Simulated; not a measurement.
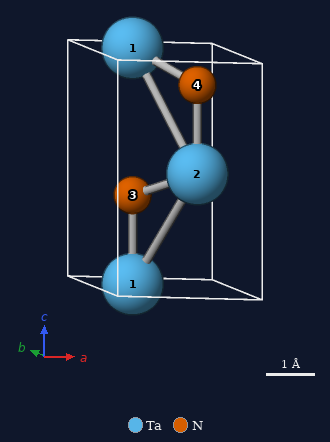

*The input geometry (ball-and-stick view of the cell of the calculation, seen slightly off an axis; atoms are numbered from 1 in the order of the input).*

**TaN: single-point calculation**

The run: single-point calculation of TaN (4 atoms in the cell). Method and program: DFT PBE, scalar-relativistic, plane waves, PAW, spin-polarised.

The structure derives from an entry of the Crystallography Open Database. It belongs to a series of runs on one base structure; here: the second end member. Figures and captions count atoms from 1; the log counts them from 0 in places.

Input file:
```yaml
crystal:
  lattice:
    - [3.0837790321, 0.0, 0.0]
    - [-1.5418895161, 2.6706309815, 0.0]
    - [0.0, 0.0, 5.0236770419]
  atoms:
    - { symbol: Ta, position: [0.3333333333, 0.6666666667, -0.0008683119], spin: 1.0 }
    - { symbol: Ta, position: [0.6666666667, 0.3333333333, 0.4991316881], spin: 1.0 }
    - { symbol: "N", position: [0.3333333333, 0.6666666667, 0.3758683119] }
    - { symbol: "N", position: [0.6666666667, 0.3333333333, 0.8758683119] }
basis:
  ecutwfc: 420
kpoints:
  mp_grid: { grid: [6, 6, 4] }
hamiltonian:
  xc: pbe
scf:
  occupations: { method: gaussian, width: 0.1 }
  lower_state_search: "off"
output:
  forces: true
  stress: true
  eigenvalues: true
  populations: true
magnetization:
  spin_polarized: true
```

Machine: 2 threads of AMD EPYC (Zen 5), 64 GiB of memory available, shared host.

Run as:
```bash
dft run input.yaml --threads 2 --pin off --max-ram 5120MiB --backend cpu --events-out ev --progress --plain --runs-dir out
```

Output:
```
Engine: dft, x86_64-unknown-linux-gnu
Pseudopotentials: kind: paw
Pseudopotential: Ta, paw, valence charge 13, recommended cutoff 420 eV (normal), Ta.paw
Pseudopotential: N, paw, valence charge 5, recommended cutoff 420 eV (normal), N.paw
Functional definition: PBE
  parameter kappa = 0.804
  parameter beta = 0.06672455060314922
  exchange = pbe_x(kappa = kappa, mu = beta*pi^2/3)
  correlation = pbe_c(beta = beta)
Crystal: 4 atoms, lattice volume = 41.373 Å³
Basis set: ecut = 420 eV, 785 PW (Γ), exchange–correlation on 48×48×72 points (8 copies of the dense FFT grid, shifted against one another)
Bands: 23, of which v1, the nominal top of the filled ones, is band 18 counted from 1 (17 counted from 0)
Symmetry: 12 space group operations
Space group: P63mc (ITA 186), of the structure as read, at distance tolerance 3.5e-5 Å
Magnetic group: BNS 186.203 (UNI 1433), of the structure as read, at distance tolerance 3.5e-5 Å
k-points: 21 of 144 (time reversal used)
Non-local potential: Ta, projectors of the file, l = 0: 3, l = 1: 2, l = 2: 2, l = 3: 1
Non-local potential: N, projectors of the file, l = 0: 2, l = 1: 2, l = 2: 1
PAW form: soft (Blöchl's): semilocal exchange-correlation on the pseudo side does not see the compensation charge
PAW one-centre angular grid: Ta, 590 points (default); XC on 64 Gauss nodes
PAW one-centre angular grid: N, 110 points (default); XC on 64 Gauss nodes
Initial density: superposition of atomic densities (chi_scale 0.1, normalization cell, long waves kept (reshape's long-wave potential 0.00 eV rms))
Starting moments: Σ|m| = 2 μB on 2 of 4 sites
Initial wavefunctions: pseudopotential atomic-orbital guess
Functional: x = pbe(κ = 0.804, μ = 0.2195149727645171), c = pbe(β = 0.06672455060314922)
SCF iter   1: F=—  HF=-20632.379456 eV  |F-HF|=—  |Δ(HF+E_count)|=         —  Δρ=6.90e-2 (↑6.54e-2 ↓6.90e-2)  dr2=5.16e0  dr2_m=5.73e-1  M=0.397 μB ∫|m|=0.435 μB  β_m=0.30  ethr=3.10e-3  ⟨swp⟩=5.3  Hψ=4377  notcnv=0
preconditioner: auto → Kerker (q_TF=auto, 2.666 Å⁻¹)  [metal: Δε(μ)=0.059 eV  Ē_g=11.428 eV  σ=0.100 eV  W_gap=0.32  n_scr=22 (ndim 8)  ℏωp=25.8 eV  f_vac=0.000  D(μ)=1.76/eV (n_scr^D=22)]
spin=Collinear: Kerker preconditioning applied to the charge; magnetization (m = ρ↑ − ρ↓) channel mixes plain (no charge-response kernel on spin).
SCF iter   2: F=—  HF=-20631.548577 eV  |F-HF|=—  |Δ(HF+E_count)|=   8.31e-1  Δρ=4.46e-2 (↑3.88e-2 ↓4.46e-2)  dr2=1.61e0  dr2_m=3.11e-1  M=0.292 μB ∫|m|=0.324 μB  β_m=0.30  ethr=3.10e-3  ⟨swp⟩=2.0  Hψ=1808  notcnv=0  defer=21
SCF iter   3: F=—  HF=-20631.270410 eV  |F-HF|=—  |Δ(HF+E_count)|=   2.78e-1  Δρ=2.92e-2 (↑2.07e-2 ↓2.92e-2)  dr2=1.94e-1  dr2_m=1.73e-1  M=0.183 μB ∫|m|=0.220 μB  β_m=0.30  ethr=3.10e-3  ⟨swp⟩=2.1  Hψ=1550  notcnv=0  defer=21
SCF iter   4: F=—  HF=-20631.258752 eV  |F-HF|=—  |Δ(HF+E_count)|=   1.17e-2  Δρ=1.56e-2 (↑1.54e-2 ↓1.56e-2)  dr2=5.84e-3  dr2_m=8.98e-2  M=0.163 μB ∫|m|=0.186 μB  β_m=0.30  ethr=5.38e-4  ⟨swp⟩=2.8  Hψ=1957  notcnv=0  defer=22
SCF iter   5: F=—  HF=-20631.275986 eV  |F-HF|=—  |Δ(HF+E_count)|=   1.72e-2  Δρ=1.16e-2 (↑1.16e-2 ↓1.11e-2)  dr2=2.41e-3  dr2_m=4.73e-2  M=0.139 μB ∫|m|=0.155 μB  β_m=0.30  ethr=1.62e-5  ⟨swp⟩=2.5  Hψ=1524  notcnv=0  defer=22
SCF iter   6: F=—  HF=-20631.287925 eV  |F-HF|=—  |Δ(HF+E_count)|=   1.19e-2  Δρ=8.24e-3 (↑8.09e-3 ↓8.24e-3)  dr2=7.19e-5  dr2_m=2.52e-2  M=0.117 μB ∫|m|=0.128 μB  β_m=0.30  ethr=6.69e-6  ⟨swp⟩=2.1  Hψ=1349  notcnv=0  defer=22
SCF iter   7: F=—  HF=-20631.293557 eV  |F-HF|=—  |Δ(HF+E_count)|=   5.63e-3  Δρ=6.05e-3 (↑5.99e-3 ↓6.05e-3)  dr2=3.60e-5  dr2_m=1.37e-2  M=0.095 μB ∫|m|=0.104 μB  β_m=0.30  ethr=2.00e-7  ⟨swp⟩=2.8  Hψ=1944  notcnv=0  defer=22
Mixer restart at iter 7: flushing history
spin-set hold released at iteration 7 (site moments contracting): the magnetisation degrees of freedom join the quasi-Newton model from the next iteration; the mixer history was flushed
SCF iter   8: F=—  HF=-20631.296694 eV  |F-HF|=—  |Δ(HF+E_count)|=   3.14e-3  Δρ=4.50e-3 (↑4.44e-3 ↓4.50e-3)  dr2=3.00e-5  dr2_m=7.57e-3  M=0.078 μB ∫|m|=0.085 μB  β_m=0.65  ethr=1.00e-7  ⟨swp⟩=3.0  Hψ=2041  notcnv=0  defer=22
SCF iter   9: F=—  HF=-20631.301242 eV  |F-HF|=—  |Δ(HF+E_count)|=   4.55e-3  Δρ=3.67e-4 (↑3.67e-4 ↓3.55e-4)  dr2=2.85e-6  dr2_m=4.86e-5  M=0.016 μB ∫|m|=0.017 μB  β_m=0.82  ethr=8.33e-8  ⟨swp⟩=3.0  Hψ=2056  notcnv=0  defer=22
SCF iter  10: F=—  HF=-20631.301508 eV  |F-HF|=—  |Δ(HF+E_count)|=   2.66e-4  Δρ=1.40e-4 (↑1.27e-4 ↓1.40e-4)  dr2=7.45e-7  dr2_m=6.57e-6  M=0.006 μB ∫|m|=0.007 μB  β_m=0.91  ethr=7.92e-9  ⟨swp⟩=3.1  Hψ=1989  notcnv=0  defer=22
SCF iter  11: F=—  HF=-20631.301530 eV  |F-HF|=—  |Δ(HF+E_count)|=   2.12e-5  Δρ=2.84e-5 (↑2.50e-5 ↓2.84e-5)  dr2=6.79e-7  dr2_m=9.18e-8  M=0.001 μB ∫|m|=0.001 μB  β_m=0.80  ethr=2.07e-9  ⟨swp⟩=3.0  Hψ=1984  notcnv=0  defer=22
iter 12 did not close the SCF: its close was put off for a magnetic moment that had not settled (scf_convergence_deferred on its scf_iter line)
SCF iter  12: F=-20631.301530 eV  HF=-20631.301530 eV  |F-HF|=6.69e-8  |Δ(HF+E_count)|=   1.53e-7  Δρ=8.98e-6 (↑8.98e-6 ↓7.79e-6)  dr2=4.26e-9  dr2_m=2.54e-8  M=0.000 μB ∫|m|=0.000 μB  β_m=0.90  ethr=2.78e-10  ⟨swp⟩=6.1  Hψ=4032  notcnv=0
iter 13 did not close the SCF: its close was put off for a magnetic moment that had not settled (scf_convergence_deferred on its scf_iter line)
SCF iter  13: F=-20631.301530 eV  HF=-20631.301530 eV  |F-HF|=1.06e-9  |Δ(HF+E_count)|=   1.10e-7  Δρ=1.52e-6 (↑1.51e-6 ↓1.52e-6)  dr2=1.04e-10  dr2_m=8.18e-10  M=0.000 μB ∫|m|=0.000 μB  β_m=0.95  ethr=1.18e-11  ⟨swp⟩=1.3  Hψ=3173  notcnv=0
SCF iter  14: F=-20631.301530 eV  HF=-20631.301530 eV  |F-HF|=2.18e-11  |Δ(HF+E_count)|=   1.72e-9  Δρ=2.12e-7 (↑2.07e-7 ↓2.12e-7)  dr2=3.40e-12  dr2_m=1.56e-11  M=-0.000 μB ∫|m|=0.000 μB  ethr=1.00e-12  ⟨swp⟩=1.0  Hψ=2791  notcnv=0
the search or the solves at the SCF's close seem to have found levels that the self-consistency loop had missed (the run counts 2). By its estimate they hold under 1e-12 electrons; where the run keeps them, the occupations were computed again with them
WARN: the starting moments were not kept: the SCF closed with an absolute magnetisation of 5.5e-6 μB, where they sum to 2 μB in size (2 sites). That is at most 0.1 of that sum. Measured as dr2_m measures the in/out step, that magnetisation stands 3.4e-12 eV from none, at or under the dr2_threshold of 1.0e-7 eV: it is no larger than a step whose dr2_m would equal this threshold. The system may hold no moment; this SCF shows only that its start led to no more than that. To try another start: raise the starting moments (crystal.atoms[].spin, magnetization.per_species, magnetization.initial_magnetization, or on a non-collinear deck that types none of these the spinor_matrix: blocks that start its atoms; where the total moment is fixed, keep their sum and leave initial_magnetization as it is; typed ones take the place of any that the run laid by itself, positive ones on a crystal's lanthanoids without a Hubbard term where scf.initial_density.shell_occupations: [] is typed) or, if the notice of its spin-set hold's release reads "site moments contracting" or "site moments show no strong build", lengthen the hold (scf.mixing.spin_hold: { on: { confirm: 4 } }). Each may lead to a state that holds a moment. A second SCF, from the converged charge density, with the starting moments and any scf.initial_density.shell_occupations laid on it anew, would have followed, and was not run: the deck does not ask for one (magnetization.retry_lost_moments is false, the default). To let it run, set magnetization.retry_lost_moments: true and run the deck again, where that key's refused combinations let it; where memory then withholds it, that run's warning says so.
SCF 1 converged in 14 iterations: F = -20631.301530 eV  dr2 = 3.40e-12
  greatest PAW one-centre occupation: 1.000 electrons in one spin orbital (limit 2), on the Ta atom at site 1 (counted from 0), in its partial waves of l = 0
```

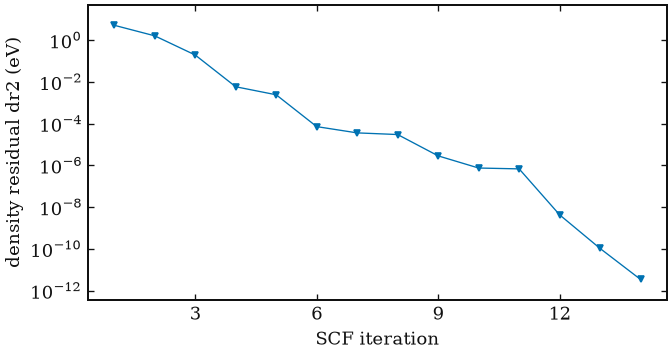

*Convergence of the self-consistent field: density residual dr2 against the SCF iteration.*

The residual falls at every step.

```
SCF converged after 14 iterations
Magnetization: -0.0000 μB (18.0000 up, 18.0000 down)
Absolute magnetization: 0.0000 μB (∫|ρ↑−ρ↓|, with the PAW one-centre terms)
Spin contamination: 0.0000 ħ² per cell (⟨S²⟩ above its minimum at these occupations)
Per-site moments (μB) at R_I (Å): [(-2.4950302572251563e-7, 0.7775761964572868), (-2.4950302579881297e-7, 0.7775761964572869), (5.847805208103549e-7, 0.7775761964572869), (5.847805208281371e-7, 0.7775761964572868)]
Free energy (F): -20631.301530 eV
Harris-Foulkes:  -20631.301530 eV  (|F-HF|=2.18e-11)
Internal energy: -20631.290660 eV  (E = F + TS)
E sigma→0 (E₀):  -20631.296095 eV
Entropy (-TS):   -0.010870 eV (-2.717 meV/atom)
Fermi energy:    21.843620 eV
--- Per-component energies (eV) ---
  E_band       = -77.249213
  E_kinetic    = 1036.393263
  E_local      = -1395.070962  (includes V_loc(G=0)·N_el)
  E_nonlocal   = 131.845776
  E_hartree    = 499.339585
  E_xc         = -567.549892
  E_vxc        = -574.695966  (∫ρ·V_xc dr)
  E_paw        = -17056.104755  (= ΣΔE_a)
  E_vpaw       = -274.401064  (= ΣTr[D̂ρ^β])
  E_aug_tail   = 0.000602  (compensation charges beyond the density's cutoff)
  E_ewald      = -3280.144277
  E_smearing   = -0.010870  (= −TS)
  E_closure    = 0.000000  (closes the sum)
  Σ components = -20631.301530   (vs F -20631.301530, Δ=0.00e0)
--- Forces (eV/Å), atoms counted from 1 ---
  atom   1  Ta     0.00000000     0.00000000     1.62242317
  atom   2  Ta     0.00000000    -0.00000000     1.62242317
  atom   3  N     -0.00000000     0.00000000    -1.62242313
  atom   4  N     -0.00000000    -0.00000000    -1.62242313
  max |Σ_I F_I| component: 8.85e-8 eV/Å
--- Stress (GPa, compression-positive) ---
      110.932180       0.000000       0.000000
        0.000000     110.932180      -0.000000
        0.000000      -0.000000     110.265776
  P = ⅓ Tr σ = 110.7100 GPa (1107.100 kbar)
--- Band table (eV; the first three rows and the last of 42) ---
  k-point 0 ↑: bands = ["-46.5682", "-46.4893", "-14.2528", "-13.2033", "-13.2033", "-13.0529", "-13.0373", "-13.0373", "2.7676", "4.4163", "13.3210", "13.3210", "13.4393", "14.2941", "14.3024", "14.3024", "21.0207", "21.0207", "21.3502", "23.3607", "24.3333", "24.3333", "26.7211"]
  k-point 1 ↑: bands = ["-46.5567", "-46.5009", "-14.0924", "-13.2462", "-13.1793", "-13.1793", "-13.0619", "-13.0619", "3.1150", "4.2972", "13.1013", "13.4188", "13.4188", "13.6186", "14.1053", "14.1053", "21.5632", "21.5632", "22.0951", "23.9802", "24.1706", "24.1706", "27.3669"]
  k-point 2 ↑: bands = ["-46.5289", "-46.5289", "-13.6856", "-13.6856", "-13.1209", "-13.1209", "-13.1209", "-13.1209", "3.8238", "3.8238", "12.9058", "12.9058", "13.7141", "13.7141", "13.7141", "13.7141", "22.9363", "22.9363", "22.9363", "22.9363", "23.4386", "23.4386", "28.4034"]
  k-point 20 ↓: bands = ["-46.4708", "-46.4708", "-14.1164", "-14.1164", "-13.6473", "-13.6473", "-13.2813", "-13.2813", "5.1789", "5.1789", "13.2856", "13.2856", "14.1560", "14.1560", "15.8666", "15.8666", "19.9424", "19.9424", "23.5109", "23.5109", "24.9208", "24.9208", "25.9700"]
--- Löwdin populations: 4 sites ---
  site symbol       q [e]    m [muB]
     0     Ta     12.3569    -0.0000
     1     Ta     12.3569    -0.0000
     2      N      5.5367     0.0000
     3      N      5.5367     0.0000
  spilling = 0.005910 (of n_electrons = 36.000000)
```

File populations.tsv:
```
# site	symbol	l	j	q_up	q_dn
# orbitals = lowdin
# n_electrons = 36.000000
# spilling = 0.005910
0	Ta	0_5S	-	0.968266	0.968266
0	Ta	0_6S	-	0.240889	0.240889
0	Ta	1_5P	-	2.976845	2.976845
0	Ta	2_5D	-	1.992436	1.992437
1	Ta	0_5S	-	0.968266	0.968266
1	Ta	0_6S	-	0.240889	0.240889
1	Ta	1_5P	-	2.976845	2.976845
1	Ta	2_5D	-	1.992436	1.992437
2	N	0_2S	-	0.694178	0.694178
2	N	1_2P	-	2.074194	2.074193
3	N	0_2S	-	0.694178	0.694178
3	N	1_2P	-	2.074194	2.074193
```

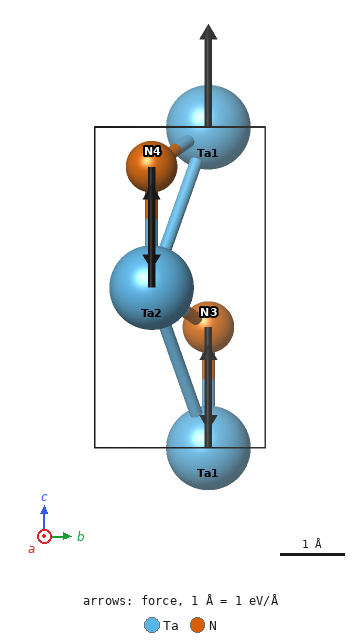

*Forces on the atoms as black arrows (ball-and-stick view of the cell of the calculation, along the a axis; atoms are numbered from 1 in the order of the input).*

The largest act on Ta1, Ta2 (1.62 eV/Å); N3, N4 (1.62 eV/Å). The geometry is not a stationary point of this energy.

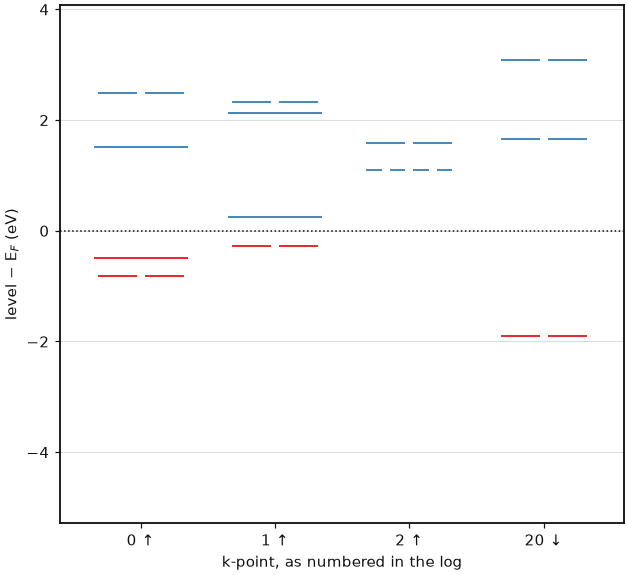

*Kohn–Sham levels near the Fermi level (dotted) at the few k-points that the log prints; levels within 0.02 eV of each other stand side by side.*

The system is metallic on the full mesh.

Key numbers:

- outcome: converged
- space group (tolerance 0.01 Å): P6₃mc (186)
- electrons treated: 36
- free energy: −20631.3015 eV
- Fermi energy: 21.844 eV
- gap on the k-point mesh: none (metallic)
- net moment of the cell: 0.00 μB
- integrated absolute moment: 0.00 μB
- pressure: 110.71 GPa
- largest force (length of the vector): 1.622 eV/Å
- wall time: 1.1 s (CPU time 2.1 s)
- peak memory: 0.39 GiB

Remarks:

Warnings of the run: some starting moments were not kept. Spin–orbit coupling is left out, which matters for Ta. The cell is under a pressure of 111 GPa at this level, so it is not at its equilibrium volume.
